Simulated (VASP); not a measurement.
# Counting the atoms in a cell of CeSb

CeSb (space group I4/mmm, No. 139), with a = 4.576 Å and c = 6.497 Å. Cell and atoms were relaxed with r²SCAN+U in VASP.

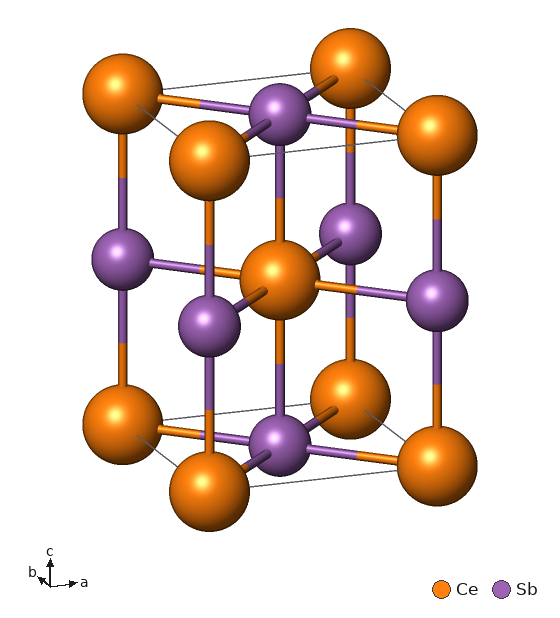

The picture shows more atoms than one cell owns: a corner is shared by eight cells, an edge by four and a face by two. That gives:

| element | place | drawn | share of each | atoms |
| --- | --- | --- | --- | --- |
| Ce | at a corner | 8 | 1/8 | 1 |
| Ce | inside | 1 | 1 | 1 |
| Sb | on an edge | 4 | 1/4 | 1 |
| Sb | on a face | 2 | 1/2 | 1 |

So the cell holds 2 Ce and 2 Sb, which is two formula units of CeSb.

Its volume is 136.06 Å³ and the atoms in it weigh 523.75 u, so the density is 523.75 × 1.6605 / 136.06 = 6.39 g/cm³.

The relaxed cell's volume is 3.9 % larger than the measured one.

Measured cost: 68 min on 4 MPI ranks of Intel Xeon 6975P-C (Granite Rapids), shared host (VASP, cell relaxation, r2SCAN+U, spin-polarised, CeSb, 4 atoms, k-mesh 5×5×5, cutoff 400 eV).
